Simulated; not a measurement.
# Bands by layer and vacuum level of bilayer H-MoTe2, part 4 of 4

How far below the vacuum do the levels of bilayer H-MoTe2 lie, and where along the normal do they sit?

From the literature, measured:
- Band energy, valence band top at K minus valence band top at Gamma, bilayer: 0 eV (ARPES (45 eV synchrotron); exfoliated bilayer, measured at 30-40 K; K and Gamma tops degenerate only within experimental resolution; printed as 0 without uncertainty). “Direct Measurement of the Electronic Structure and band gap nature of atomic-layer-thick 2H-MoTe2”, 2020, arxiv:2001.05894.
- Spin–orbit splitting, valence band splitting at K, bilayer (SOC plus interlayer coupling): 225 meV (ARPES (45 eV synchrotron), Gaussian fit of EDC; exfoliated bilayer, measured at 30-40 K; splitting combines spin-orbit and interlayer coupling; measured at a different photon energy from the monolayer). “Direct Measurement of the Electronic Structure and band gap nature of atomic-layer-thick 2H-MoTe2”, 2020, arxiv:2001.05894.
- Band energy, P1 minus P2 PL peak separation (P1 tentatively interlayer exciton from upper conduction band CB2 at K; compared with splitting of two lowest conduction bands at K): 33.9 meV (photoluminescence, multi-Voigt fit; exfoliated bilayer on PDMS, no applied strain; 300 K; Tentative interlayer exciton assignment; separation of overlapping fitted exciton peaks, not a direct conduction-band splitting; P1 seen only at room temperature). “Strain Induced Indirect-to-Direct Bandgap Transition, Photoluminescence Enhancement, and Linewidth Reduction in Bilayer MoTe2”, 2022, arxiv:2209.11835.

DFT, PBEsol, plane-wave PAW, default files, scalar-relativistic (the session's first sound run).

So far, gap on the k-mesh (eV): step 2 (the crystal that the slab is cut from) 0.737.

### 5. With spin–orbit coupling

This step: DFT, PBEsol, plane-wave PAW, default files, with spin-orbit coupling.

Spin–orbit coupling splits and shifts levels of heavy atoms, so the bands are solved again with spinors.

input.yaml reads:

```yaml
crystal:
  lattice:
    - [3.5182000002, 0.0, 0.0]
    - [-1.7591000001, 3.0468505758, 0.0]
    - [0.0, 0.0, 25.5919888]
  atoms:
    - { symbol: Te, position: [0.3333333333, 0.6666666667, 0.6989896518] }
    - { symbol: Mo, position: [0.6666666667, 0.3333333333, 0.6292650047] }
    - { symbol: Te, position: [0.3333333333, 0.6666666667, 0.5593541899] }
    - { symbol: Te, position: [0.6666666667, 0.3333333333, 0.4406458101] }
    - { symbol: Mo, position: [0.3333333333, 0.6666666667, 0.3707349953] }
    - { symbol: Te, position: [0.6666666667, 0.3333333333, 0.3010103482] }
kpoints:
  mp_grid: { grid: [12, 12, 1] }
  band_path:
    path:
      - [0.3333333333333, 0.3333333333333, 0.0]
      - [0.0, 0.0, 0.0]
      - [0.5, 0.0, 0.0]
      - [0.3333333333333, 0.3333333333333, 0.0]
    npoints: 20
scf:
  occupations: { method: fermi_dirac, width: 0.02 }
  n_extra_bands: 18
hamiltonian:
  xc: pbesol
  pseudopotentials: { kind: paw_fr }
output:
  forces: true
  write_potential: true
  volumetric_format: []
  fatbands: true
magnetization:
  noncollinear: true
  spin_orbit: true
```

Run with:

```sh
dft run input.yaml --threads 4 --pin off --max-ram 10240MiB --backend cpu --events-out ev --progress --plain --runs-dir out
```

Numbers of over 12 decimals in the logs are rounded to 6 here.

Output:

```text
[...]
non-collinear run that drives no moment, with spin-orbit: no starting moment large enough to seed its density (crystal.atoms[].spin), no starting occupations that ask for one, no magnetisation constraint and no magnetic field, so the semilocal B_xc is pinned to zero
Crystal: 6 atoms, lattice volume = 274.332 Å³
Basis set: ecut = 420 eV, 5347 PW (Γ), exchange–correlation on 48×48×360 points (8 copies of the dense FFT grid, shifted against one another)
Bands: 110, of which v1, the nominal top of the filled ones, is band 92 counted from 1 (91 counted from 0)
Symmetry: 12 space group operations + 12 with time reversal
[...]
k-points: 19 of 144
Projection manifold: j_resolved (fully-relativistic pseudo-atomic orbitals)
[...]
SCF iter   1: F=—  HF=-37416.938054 eV  |F-HF|=—  |Δ(HF+E_count)|=         —  Δρ=3.76e-2  dr2=5.15e0  dr2_m=0.00e0 (ungated)  ethr=3.10e-3  |M|=0.00e0 ∫|m|=0.00e0 μB  |m|>n=0.0e0 m-floor=0.0e0 τ_xc=0.0e0  β_m=0.30  ⟨swp⟩=9.8  Hψ=5472  notcnv=0  defer=18
[...]
spin=Noncollinear: Resta preconditioning applied to the charge; magnetization (m_x, m_y, m_z) channels mix plain (no charge-response kernel on spin).
SCF iter   2: F=—  HF=-37415.956559 eV  |F-HF|=—  |Δ(HF+E_count)|=   9.81e-1  Δρ=1.81e-2  dr2=1.66e0  dr2_m=0.00e0 (ungated)  ethr=3.10e-3  |M|=0.00e0 ∫|m|=0.00e0 μB  |m|>n=0.0e0 m-floor=0.0e0 τ_xc=0.0e0  β_m=0.38  ⟨swp⟩=2.2  Hψ=1517  notcnv=0  defer=194
[...]
SCF iter  10: F=-37415.485103 eV  HF=-37415.485103 eV  |F-HF|=1.46e-8  |Δ(HF+E_count)|=   6.76e-8  Δρ=2.85e-6  dr2=4.07e-8  dr2_m=0.00e0 (ungated)  ethr=1.09e-10  |M|=0.00e0 ∫|m|=0.00e0 μB  |m|>n=0.0e0 m-floor=0.0e0 τ_xc=0.0e0  ⟨swp⟩=21.2  Hψ=9109  notcnv=0
SCF 1 converged in 10 iterations: F = -37415.485103 eV  dr2 = 4.07e-8
[...]
SCF converged after 10 iterations
Magnetization: |M| = 0.0000 μB,  M = (+0.0000, +0.0000, +0.0000) μB
Absolute magnetization: 0.0000 μB (∫|m|)
  site 0: m = (+0.0000, +0.0000, +0.0000) μB, |m| = 0.0000 μB  (R = 1.12 Å)
  site 1: m = (+0.0000, +0.0000, +0.0000) μB, |m| = 0.0000 μB  (R = 1.12 Å)
  site 2: m = (+0.0000, +0.0000, +0.0000) μB, |m| = 0.0000 μB  (R = 1.12 Å)
  site 3: m = (+0.0000, +0.0000, +0.0000) μB, |m| = 0.0000 μB  (R = 1.12 Å)
  site 4: m = (+0.0000, +0.0000, +0.0000) μB, |m| = 0.0000 μB  (R = 1.12 Å)
  site 5: m = (+0.0000, +0.0000, +0.0000) μB, |m| = 0.0000 μB  (R = 1.12 Å)
Free energy (F): -37415.485103 eV
[...]
Internal energy: -37415.485103 eV  (E = F + TS)
E sigma→0 (E₀):  -37415.485103 eV
Entropy (-TS):   -0.000000 eV (-0.000 meV/atom)
Fermi energy:    5.153651 eV
[...]
--- Forces (eV/Å), atoms counted from 1 ---
  atom   1  Te     0.00000000     0.00000000     0.11495797
  atom   2  Mo    -0.00000000    -0.00000000     0.06571672
  atom   3  Te     0.00000000     0.00000000     0.05007475
  atom   4  Te     0.00000000    -0.00000000    -0.05007475
  atom   5  Mo     0.00000000     0.00000000    -0.06571672
  atom   6  Te    -0.00000000    -0.00000000    -0.11495797
  max |Σ_I F_I| component: 1.16e-18 eV/Å
--- Band table (eV; the first three rows and the last of 19) ---
  k-point 0: bands = [... 88 lower, 3.8436, 3.8436, 4.8839, 4.8839, 7.1005, 7.1005, 7.2576, 7.2576, ... 14 higher]
  k-point 1: bands = [... 88 lower, 3.8856, 3.8856, 4.7765, 4.7765, 6.9404, 6.9404, 7.0549, 7.0549, ... 14 higher]
  k-point 2: bands = [... 88 lower, 3.8544, 3.8544, 4.3070, 4.3070, 6.4232, 6.4232, 6.5252, 6.5252, ... 14 higher]
  k-point 18: bands = [... 88 lower, 4.2116, 4.2116, 4.5049, 4.5049, 5.4964, 5.4964, 5.5304, 5.5304, ... 14 higher]
```

Run time: 3.1 min. Hardware: 4 threads of Intel Xeon at 2.70GHz, shared host; peak memory 2.8 GiB; 12 min of CPU time.

Numbers from this step:

```
free energy                                                         : -37415.4851 eV
Fermi energy                                                        : 5.154 eV
gap on the k-mesh                                                   : 0.5911 eV
gap on the path                                                     : 0.541 eV
least direct gap on the path                                        : 0.9915 eV
valence top on path                                                 : 0 eV
ionisation potential, upper face                                    : 4.465 eV
upper vacuum level less the lowest empty level (Kohn–Sham affinity) : 3.924 eV
ionisation potential, lower face                                    : 4.465 eV
```

The electronic bands at the labelled points (eV, zero at the valence-band maximum; v1 is the highest filled band, c1 the lowest empty one):

```tsv
point	v4	v3	v2	v1	c1	c2	c3	c4
K	-0.67	-0.67	-0.38	-0.38	0.61	0.61	0.65	0.65
Γ	-1.04	-1.04	0.00	0.00	2.22	2.22	2.37	2.37
M	-0.90	-0.90	-0.66	-0.66	0.93	0.93	0.99	0.99
K	-0.67	-0.67	-0.38	-0.38	0.61	0.61	0.65	0.65
```

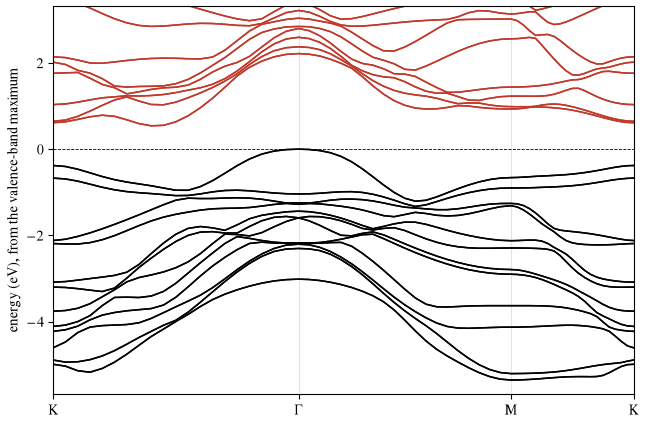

Electronic bands along the path; lines of filled and empty bands in two colours.

The two runs compared:

```tsv
quantity	this run	base run	difference
ionisation potential, upper face (eV)	4.4648	4.4711	-0.00630
upper vacuum level less the lowest empty level (Kohn–Sham affinity) (eV)	3.9238	3.9471	-0.0233
gap on the path (eV)	0.541	0.524	0.0170
gap on the k-mesh (eV)	0.59109	0.57555	0.0155
```

On this path the gap is indirect, 0.54 eV, with the valence top at Γ and the conduction bottom between K and Γ. The least direct gap is 0.99 eV.

### 6. What came out

```yaml
ionisation_potential: 4.47 eV
electron_affinity_kohn_sham: 3.95 eV
```

What this shows: The valence top of bilayer H-MoTe2 lies 4.47 eV below the vacuum and the lowest empty level 3.95 eV without spin–orbit coupling (4.46 and 3.92 eV with it). The gap on the path is indirect, from Γ to a point between K and Γ; with spin–orbit coupling it is indirect, from Γ to a point between K and Γ, 0.54 eV. At 21.2 eV the valence spectrum has its highest listed peaks within 10.8 eV at 1.1 eV (Mo 4d), 1.8 eV (Mo 4d) and 5.0 eV (Te 5p). At 1486.7 eV the valence spectrum has its highest listed peaks within 13 eV at 1.2 eV (Mo 4d), 1.9 eV (mixed, Te 5p leading), 3.0 eV (Te 5p), 5.1 eV (Te 5p) and 11.2 eV (Te 5s). The shell named is the one with most of the intensity, cross sections included, not always the one with most states there. In the main run, from 1486.7 eV towards hard X-rays the Te 5s share grows by 18 points, as its cross section falls more slowly with photon energy than those of the shells it gains on. With spin-orbit coupling on, the ionisation potential stays within 0.02 eV. Against experiment, the valence top at K less that at Γ, with spin–orbit coupling, is -0.38 eV here and 0.00 eV measured (“Direct Measurement of the Electronic Structure and band gap nature of atomic-layer-thick 2H-MoTe2”, 2020, arxiv:2001.05894), 0.38 eV lower in the calculation. The in-plane lattice is the parent's, not this functional's own, and band edges are sensitive to such strain. Where the k-mesh misses a band edge that the path finds, ionisation potential and affinity are moved to the path's edges (steps: bands and soc). The affinity uses the Kohn–Sham gap, which is too small, so the true affinity is lower and the true ionisation potential usually higher.

[Logs are printed without paths, hosts, clocks, repeated set-up lines and the standing remarks that a program may print on its own settings, such as how far it seeks lower states.]

[Hosts, paths, dates, database ids (printed as entryN), source tags and the programs' standing remarks are cut or masked in the printed files.]

[Maps of the electrostatic potential energy from the program leave out the sawtooth potential of an applied field or a dipole correction, so their vacuum need not be flat; work functions include it.]
